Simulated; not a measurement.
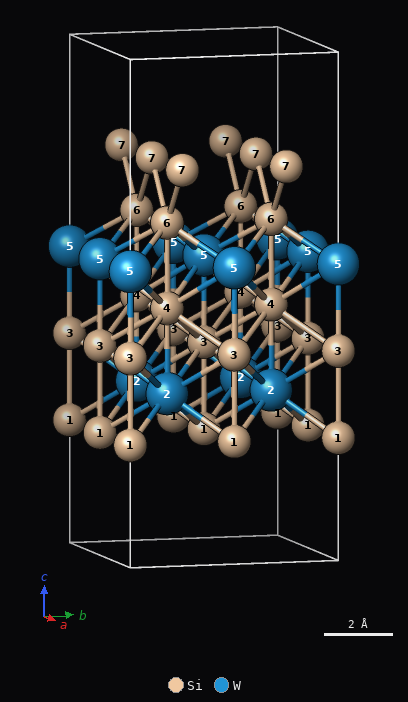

Fig. 1: The structure as given in the input (ball-and-stick view of the 2 × 2 repeat of the cell, with the vacuum cut short, seen slightly off an axis; atoms are numbered from 1 in the order of the input). An atom can appear more than once, as a periodic image.

**Single-point calculation of W2Si5**

System: W2Si5 (slab, 7 atoms in the cell).
Method: DFT, PBEsol, plane waves, PAW, no spin polarisation.

The structure derives from an entry of the Crystallography Open Database. Some settings of this run were made unusual or wrong on purpose. Figures and captions count atoms from 1; the log counts them from 0 in places.

The input
```yaml
crystal:
  lattice:
    - [3.2024995635, 0.0, 0.0]
    - [0.0, 3.2024995635, 0.0]
    - [0.0, 0.0, 25.4948902206]
  atoms:
    - { symbol: Si, position: [0.0, 0.0, 0.3334001412] }
    - { symbol: W, position: [0.5, 0.5, 0.3841362679] }
    - { symbol: Si, position: [0.0, 0.0, 0.4348723945] }
    - { symbol: Si, position: [0.5, 0.5, 0.4839251829] }
    - { symbol: W, position: [0.0, 0.0, 0.5363146147] }
    - { symbol: Si, position: [0.5, 0.5, 0.5837588933] }
    - { symbol: Si, position: [0.0, 0.5, 0.6523986547] }
basis:
  ecutwfc: 30
kpoints:
  mp_grid: { grid: [9, 9, 1] }
hamiltonian:
  xc: pbesol
scf:
  occupations: { method: gaussian, width: 0.1 }
  max_iter: 50
output:
  forces: true
  eigenvalues: true
efield:
  axis: 3
  dipole_correction: true
  ramp_width: 0.04
```

Machine: 2 threads of Intel Xeon (Granite Rapids), 32 GiB of memory available, shared host.

Launched with:
```bash
dft run input.yaml --threads 2 --pin off --max-ram 5120MiB --backend cpu --events-out ev --progress --plain --runs-dir out
```

Output
```
Warning: basis.ecutwfc = 30 eV is below the records' recommended 420 eV, and the density's cutoff is lower with it unless basis.ecutrho_ratio is high enough to keep the records' density cutoff: compare with a run at a higher cutoff
Engine: dft, x86_64-unknown-linux-gnu
Pseudopotentials: kind: paw
Pseudopotential: Si, paw, valence charge 4, recommended cutoff 420 eV (normal), Si.paw
Pseudopotential: W, paw, valence charge 14, recommended cutoff 420 eV (normal), W.paw
Functional definition: PBEsol
  exchange = pbesol_x
  correlation = pbesol_c
Crystal: 7 atoms, lattice volume = 261.476 Å³
Basis set: ecut = 30 eV, 103 PW (Γ), exchange–correlation on 16×16×96 points (8 copies of the dense FFT grid, shifted against one another)
Bands: 31, of which v1, the nominal top of the filled ones, is band 24 counted from 1 (23 counted from 0)
Symmetry: 4 space group operations
Space group: Pmm2 (ITA 25), of the structure as read, at distance tolerance 6.4e-5 Å
k-points: 25 of 81
Non-local potential: Si, projectors of the file, l = 0: 2, l = 1: 2, l = 2: 2
Non-local potential: W, projectors of the file, l = 0: 3, l = 1: 2, l = 2: 2, l = 3: 1
PAW form: soft (Blöchl's): semilocal exchange-correlation on the pseudo side does not see the compensation charge
PAW frozen core: Si, regenerated for the run's functional, and the local potential with it (the file was generated under x = pbe(κ = 0.804, μ = 0.2195149727645171), c = pbe(β = 0.06672455060314922))
PAW frozen core: W, regenerated for the run's functional, and the local potential with it (the file was generated under x = pbe(κ = 0.804, μ = 0.2195149727645171), c = pbe(β = 0.06672455060314922))
PAW one-centre angular grid: Si, 110 points (default); XC on 64 Gauss nodes
PAW one-centre angular grid: W, 590 points (default); XC on 64 Gauss nodes
Initial density: superposition of atomic densities (neutral atoms: chi_scale 0, normalization atom), corrected by the library's trained network
Initial wavefunctions: pseudopotential atomic-orbital guess
Functional: x = pbesol(κ = 0.804, μ = 0.12345679012345678), c = pbesol(β = 0.046)
SCF iter   1: F=—  HF=-23101.686148 eV  |F-HF|=—  |Δ(HF+E_count)|=         —  Δρ=3.80e-1  dr2=7.31e2  ethr=1.77e-3  p=-0.001 e·Å  D=-6.29e-4 V/Å  ΔV_dip=0.02 eV  dr2_dipole=1.60e1  V_vac-E_F(+/−)=0.24/0.23 eV  ⟨swp⟩=1.0  Hψ=2475  notcnv=0
efield: sawtooth ramp at fractional position 0.9729 (placed from the atoms, in the widest stretch of the axis that holds none; the zero of the levels goes with the place), width 0.0400; the density the first Hamiltonian is built on has a dipole p = -0.001 e·Å; the dipole correction subtracts the counter field D = -6.29e-4 V/Å, which shifts the + side's vacuum level by +0.02 eV against the − side's; the planar-averaged density in the ramp window peaks in size at 3.6e-4 e/Å³
preconditioner: auto → LDOS  [metal: Δε(μ)=0.022 eV  Ē_g=10.488 eV  σ=0.100 eV  W_gap=0.12  n_scr=36 (ndim 8)  ℏωp=15.2 eV  f_vac=0.510  D(μ)=4.62/eV (n_scr^D=14)  β→1.0]
SCF iter   2: F=—  HF=-22666.709450 eV  |F-HF|=—  |Δ(HF+E_count)|=    4.35e2  Δρ=1.10e-1  dr2=1.42e3  ethr=1.77e-3  p=1.138 e·Å  D=7.88e-1 V/Å  ΔV_dip=-20.08 eV  dr2_dipole=1.70e3  V_vac-E_F(+/−)=-6.62/12.62 eV  ⟨swp⟩=15.6  Hψ=5875  notcnv=0  defer=30  recentre
SCF iter   3: F=—  HF=-22699.997189 eV  |F-HF|=—  |Δ(HF+E_count)|=    3.33e1  Δρ=1.24e-1  dr2=2.87e3  ethr=1.77e-3  p=1.908 e·Å  D=1.32e0 V/Å  ΔV_dip=-33.66 eV  dr2_dipole=3.64e3  V_vac-E_F(+/−)=-8.65/23.67 eV  ⟨swp⟩=18.7  Hψ=5216  notcnv=0  defer=61
SCF iter   4: F=—  HF=-22610.689818 eV  |F-HF|=—  |Δ(HF+E_count)|=    8.93e1  Δρ=6.37e-2  dr2=4.12e2  ethr=1.77e-3  p=0.130 e·Å  D=9.03e-2 V/Å  ΔV_dip=-2.30 eV  dr2_dipole=1.53e2  V_vac-E_F(+/−)=-0.63/2.40 eV  ⟨swp⟩=12.8  Hψ=5955  notcnv=0  defer=47
SCF iter   5: F=—  HF=-22595.649981 eV  |F-HF|=—  |Δ(HF+E_count)|=    1.50e1  Δρ=2.14e-2  dr2=1.76e1  ethr=1.77e-3  p=-2.010 e·Å  D=-1.39e0 V/Å  ΔV_dip=35.46 eV  dr2_dipole=1.46e-2  V_vac-E_F(+/−)=44.81/11.28 eV  ⟨swp⟩=18.1  Hψ=6713  notcnv=0  defer=79
SCF iter   6: F=—  HF=-22591.652777 eV  |F-HF|=—  |Δ(HF+E_count)|=    4.00e0  Δρ=7.82e-3  dr2=6.36e0  ethr=1.77e-3  p=-0.939 e·Å  D=-6.50e-1 V/Å  ΔV_dip=16.57 eV  dr2_dipole=2.06e-1  V_vac-E_F(+/−)=35.75/20.72 eV  ⟨swp⟩=9.8  Hψ=3090  notcnv=0  defer=71
SCF iter   7: F=—  HF=-22590.593872 eV  |F-HF|=—  |Δ(HF+E_count)|=    1.06e0  Δρ=4.34e-3  dr2=3.71e0  ethr=1.77e-3  p=-0.569 e·Å  D=-3.93e-1 V/Å  ΔV_dip=10.03 eV  dr2_dipole=3.33e-1  V_vac-E_F(+/−)=30.60/21.61 eV  ⟨swp⟩=4.3  Hψ=1670  notcnv=0  defer=50
SCF iter   8: F=—  HF=-22589.697088 eV  |F-HF|=—  |Δ(HF+E_count)|=   8.97e-1  Δρ=3.06e-3  dr2=2.02e0  ethr=1.77e-3  p=-0.419 e·Å  D=-2.90e-1 V/Å  ΔV_dip=7.40 eV  dr2_dipole=2.26e-1  V_vac-E_F(+/−)=26.43/19.84 eV  ⟨swp⟩=4.6  Hψ=1317  notcnv=0  defer=48
SCF iter   9: F=—  HF=-22588.550309 eV  |F-HF|=—  |Δ(HF+E_count)|=    1.15e0  Δρ=2.14e-3  dr2=4.09e-1  ethr=1.77e-3  p=0.218 e·Å  D=1.51e-1 V/Å  ΔV_dip=-3.85 eV  dr2_dipole=2.05e-2  V_vac-E_F(+/−)=9.39/13.29 eV  ⟨swp⟩=6.7  Hψ=2158  notcnv=0  defer=52
SCF iter  10: F=—  HF=-22588.577614 eV  |F-HF|=—  |Δ(HF+E_count)|=   2.73e-2  Δρ=1.04e-3  dr2=2.04e-1  ethr=8.52e-4  p=0.336 e·Å  D=2.33e-1 V/Å  ΔV_dip=-5.93 eV  dr2_dipole=4.53e-2  V_vac-E_F(+/−)=7.70/13.63 eV  ⟨swp⟩=3.6  Hψ=1243  notcnv=0  defer=43
SCF iter  11: F=—  HF=-22588.479742 eV  |F-HF|=—  |Δ(HF+E_count)|=   9.79e-2  Δρ=2.05e-4  dr2=2.29e-3  ethr=4.26e-4  p=0.172 e·Å  D=1.19e-1 V/Å  ΔV_dip=-3.03 eV  dr2_dipole=4.64e-4  V_vac-E_F(+/−)=11.83/15.05 eV  ⟨swp⟩=4.0  Hψ=1566  notcnv=0  defer=42
SCF iter  12: F=—  HF=-22588.481059 eV  |F-HF|=—  |Δ(HF+E_count)|=   1.32e-3  Δρ=1.08e-4  dr2=1.02e-3  ethr=4.78e-6  p=0.146 e·Å  D=1.01e-1 V/Å  ΔV_dip=-2.58 eV  dr2_dipole=5.34e-4  V_vac-E_F(+/−)=12.35/15.13 eV  ⟨swp⟩=7.2  Hψ=2454  notcnv=0  defer=41
SCF iter  13: F=—  HF=-22588.481081 eV  |F-HF|=—  |Δ(HF+E_count)|=   2.16e-5  Δρ=9.44e-5  dr2=8.53e-4  ethr=2.12e-6  p=0.146 e·Å  D=1.01e-1 V/Å  ΔV_dip=-2.57 eV  dr2_dipole=4.59e-4  V_vac-E_F(+/−)=12.35/15.13 eV  ⟨swp⟩=2.2  Hψ=838  notcnv=0  defer=41
SCF iter  14: F=—  HF=-22588.481049 eV  |F-HF|=—  |Δ(HF+E_count)|=   3.19e-5  Δρ=3.09e-5  dr2=7.13e-5  ethr=1.78e-6  p=0.146 e·Å  D=1.01e-1 V/Å  ΔV_dip=-2.58 eV  dr2_dipole=5.28e-5  V_vac-E_F(+/−)=12.35/15.14 eV  ⟨swp⟩=1.3  Hψ=784  notcnv=0  defer=41
SCF iter  15: F=—  HF=-22588.829491 eV  |F-HF|=—  |Δ(HF+E_count)|=   3.48e-1  Δρ=1.46e-4  dr2=8.23e-4  ethr=1.49e-7  p=0.145 e·Å  D=1.00e-1 V/Å  ΔV_dip=-2.56 eV  dr2_dipole=2.68e-4  V_vac-E_F(+/−)=12.34/15.11 eV  ⟨swp⟩=8.2  Hψ=3041  notcnv=0  defer=41
SCF iter  16: F=—  HF=-22588.829463 eV  |F-HF|=—  |Δ(HF+E_count)|=   2.78e-5  Δρ=1.08e-4  dr2=3.28e-4  ethr=1.49e-7  p=0.145 e·Å  D=1.00e-1 V/Å  ΔV_dip=-2.55 eV  dr2_dipole=8.93e-5  V_vac-E_F(+/−)=12.34/15.11 eV  ⟨swp⟩=1.4  Hψ=763  notcnv=0  defer=41
SCF iter  17: F=—  HF=-22588.829453 eV  |F-HF|=—  |Δ(HF+E_count)|=   1.06e-5  Δρ=7.47e-5  dr2=2.10e-4  ethr=1.49e-7  p=0.143 e·Å  D=9.93e-2 V/Å  ΔV_dip=-2.53 eV  dr2_dipole=6.24e-5  V_vac-E_F(+/−)=12.35/15.09 eV  ⟨swp⟩=3.8  Hψ=1585  notcnv=0  defer=41
SCF iter  18: F=—  HF=-22588.829440 eV  |F-HF|=—  |Δ(HF+E_count)|=   1.25e-5  Δρ=3.05e-5  dr2=3.62e-5  ethr=1.49e-7  p=0.144 e·Å  D=9.94e-2 V/Å  ΔV_dip=-2.53 eV  dr2_dipole=1.01e-5  V_vac-E_F(+/−)=12.35/15.09 eV  ⟨swp⟩=1.3  Hψ=765  notcnv=0  defer=41
SCF iter  19: F=—  HF=-22588.829438 eV  |F-HF|=—  |Δ(HF+E_count)|=   2.19e-6  Δρ=3.25e-6  dr2=3.76e-7  ethr=7.54e-8  p=0.144 e·Å  D=9.95e-2 V/Å  ΔV_dip=-2.54 eV  dr2_dipole=1.13e-7  V_vac-E_F(+/−)=12.35/15.10 eV  ⟨swp⟩=1.9  Hψ=897  notcnv=0  defer=41
SCF iter  20: F=—  HF=-22588.829439 eV  |F-HF|=—  |Δ(HF+E_count)|=   5.25e-7  Δρ=2.27e-6  dr2=2.18e-7  ethr=7.83e-10  p=0.144 e·Å  D=9.95e-2 V/Å  ΔV_dip=-2.54 eV  dr2_dipole=3.00e-8  V_vac-E_F(+/−)=12.35/15.10 eV  ⟨swp⟩=7.8  Hψ=2196  notcnv=0  defer=40
SCF iter  21: F=-22588.829438 eV  HF=-22588.829439 eV  |F-HF|=7.70e-8  |Δ(HF+E_count)|=   3.66e-9  Δρ=1.65e-6  dr2=6.36e-8  ethr=2.08e-10  p=0.144 e·Å  D=9.95e-2 V/Å  ΔV_dip=-2.54 eV  dr2_dipole=1.74e-8  V_vac-E_F(+/−)=12.35/15.10 eV  ⟨swp⟩=35.9  Hψ=9084  notcnv=0
the search or the solves at the SCF's close seem to have found levels that the self-consistency loop had missed (the run counts 1). By its estimate they hold under 1e-12 electrons; where the run keeps them, the occupations were computed again with them
WARN: efield: at this solve's end the planar-averaged density reaches 1.73e-3 e/Å³ inside the ramp window [0.9337, 0.0521] (bound 1e-5 e/Å³); the window's nearer edge stands 7.17 Å from this solve's nearest atom along the axis. Its work functions, free energy, forces, stress, dipole, levels and responses can be off, and this figure does not tell by how much. The cell may have no vacuum along `efield.axis`. A short vacuum, a low `basis.ecutwfc` or `basis.ecutrho_ratio` and negative occupations (`scf.occupations.method`) can put density there. See the manual's quickstart, § The vacuum guard
SCF 1 converged in 21 iterations: F = -22588.829438 eV  dr2 = 6.36e-8
  greatest PAW one-centre occupation: 0.944 electrons in one spin orbital (limit 2), on the W atom at site 1 (counted from 0), in its partial waves of l = 0
```

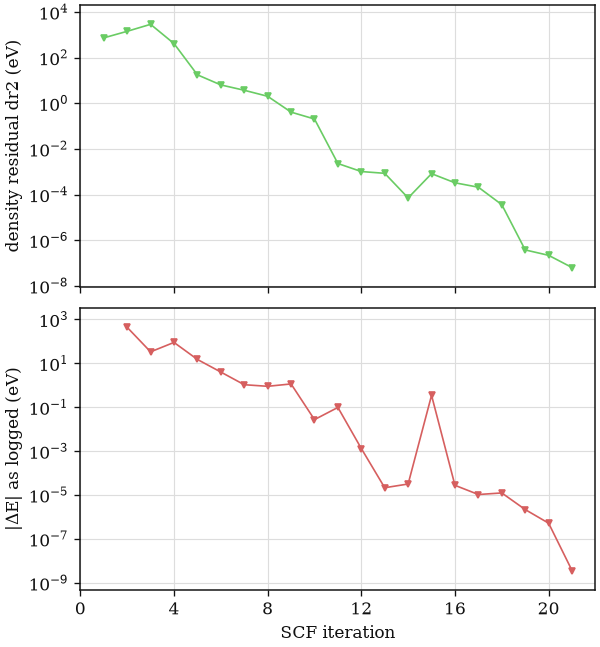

Fig. 2: Convergence of the self-consistent field: density residual dr2 and size of the energy change against the SCF iteration. The residual falls unevenly and jumps up by a factor of two or more 2 times on the way down.

```
SCF converged after 21 iterations
Free energy (F): -22588.829438 eV
Harris-Foulkes:  -22588.829439 eV  (|F-HF|=7.70e-8)
Internal energy: -22588.820916 eV  (E = F + TS)
E sigma→0 (E₀):  -22588.825177 eV
Entropy (-TS):   -0.008522 eV (-1.217 meV/atom)
Fermi energy:    2.561307 eV
Dipole field:    D = 0.099663 V/Å  (p = 0.144013 e·Å, saw-weighted, corrected)
Work function:   Φ+ = 12.3462 eV (in doubt: plateau slope 4.5e-1 eV/Å)   Φ− = 15.0988 eV (in doubt: plateau slope 3.1e-1 eV/Å)
Levels:          The Fermi level and band energies are counted from a zero that moves with the ramp; work functions are not
Vacuum region:   at the solve's end the planar-averaged density reaches 1.73e-3 e/Å³ inside the ramp window [0.9337, 0.0521] (bound 1e-5 e/Å³)
--- Per-component energies (eV) ---
  E_band       = -997.716534
  E_kinetic    = 702.244322
  E_local      = -38101.351687  (includes V_loc(G=0)·N_el)
  E_nonlocal   = 166.040926
  E_hartree    = 18470.114434
  E_xc         = -716.127504
  E_vxc        = -630.026902  (∫ρ·V_xc dr)
  E_paw        = -19179.267290  (= ΣΔE_a)
  E_vpaw       = -76.888878  (= ΣTr[D̂ρ^β])
  E_aug_tail   = -0.028727  (compensation charges beyond the density's cutoff)
  E_efield     = 0.007176  (sawtooth field / dipole correction)
  E_vefield    = 2.096455  (∫n·V_field dr)
  E_ewald      = 16068.946047
  E_core_change = 0.601388  (= ΣΔE_core)
  E_smearing   = -0.008522  (= −TS)
  E_closure    = 0.000000  (closes the sum)
  Σ components = -22588.829438   (vs F -22588.829438, Δ=0.00e0)
--- Forces (eV/Å), atoms counted from 1 ---
  atom   1  Si     0.00000000     0.00000000   -17.64251465
  atom   2  W      0.00000000     0.00000000     5.82322127
  atom   3  Si     0.00000000     0.00000000    12.67222445
  atom   4  Si     0.00000000     0.00000000    -9.64599362
  atom   5  W      0.00000000     0.00000000    -6.64784284
  atom   6  Si     0.00000000     0.00000000    17.07967593
  atom   7  Si     0.00000000     0.00000000    -1.65182951
  max |Σ_I F_I| component: 1.31e-2 eV/Å
--- Band table (eV; the first three rows and the last of 25) ---
  k-point 0: bands = ["-111.9584", "-110.2969", "-33.9512", "-33.8584", "-33.7942", "-31.9033", "-31.9024", "-26.1201", "-18.2660", "-17.7394", "-12.5568", "-11.2146", "-8.3910", "-8.0882", "-5.5655", "-3.4894", "-3.4643", "-2.8386", "-1.9738", "-1.9733", "0.6624", "2.6151", "3.9823", "4.3803", "4.7241", "4.9524", "5.6844", "6.1397", "7.6490", "8.3092", "8.5848"]
  k-point 1: bands = ["-119.3913", "-107.4241", "-39.4433", "-35.7587", "-35.0606", "-33.1876", "-31.2544", "-25.8520", "-17.8345", "-17.4265", "-11.7790", "-10.6334", "-8.4313", "-7.8969", "-6.0392", "-4.1055", "-3.7846", "-3.0732", "-2.9631", "-1.8076", "-1.6712", "-0.1464", "0.6161", "2.0866", "2.8787", "3.9796", "5.2595", "5.3277", "5.6432", "5.7976", "6.6166"]
  k-point 2: bands = ["-116.9237", "-109.3791", "-39.5784", "-34.6545", "-33.6937", "-32.9996", "-31.7514", "-26.3124", "-16.5085", "-16.4181", "-9.4560", "-8.6352", "-7.9468", "-6.5920", "-6.2643", "-6.2211", "-5.0934", "-4.2445", "-3.7761", "-2.1314", "-0.9522", "-0.3897", "0.1785", "0.9172", "1.0299", "3.2765", "3.8522", "4.7390", "5.7512", "6.6945", "8.2522"]
  k-point 24: bands = ["-104.1554", "-102.1119", "-31.7545", "-29.7992", "-29.7455", "-29.3375", "-29.1369", "-28.6568", "-13.2814", "-13.1844", "-7.9788", "-7.3542", "-6.9941", "-6.9087", "-5.0582", "-4.8765", "-3.3189", "-2.6008", "-2.1128", "0.8614", "1.2535", "1.5841", "2.4782", "3.8196", "5.2115", "6.2040", "7.1417", "9.0741", "10.2643", "12.3662", "13.0953"]
```

What the run reported

```json
{"quantity": "outcome", "value": "converged"}
{"quantity": "electrons treated", "value": "48"}
{"quantity": "free energy", "value": "−22588.8294 eV"}
{"quantity": "Fermi energy", "value": "2.561 eV"}
{"quantity": "gap on the k-point mesh", "value": "none (metallic)"}
{"quantity": "largest force (length of the vector)", "value": "17.643 eV/Å"}
{"quantity": "wall time", "value": "1.2 s (CPU time 2.3 s)"}
{"quantity": "peak memory", "value": "0.3 GiB"}
```

Diagnosis

This input holds a deliberate fault: a cutoff far too low (`basis.ecutwfc`). The plane-wave basis is far from complete, so energies, forces and above all the stress are wrong. The program still converged, but the numbers can't be taken as results for the intended system. Notes on the run: the cutoff is below the recommended one; the density in the vacuum is higher than it should be, so vacuum levels may be off.
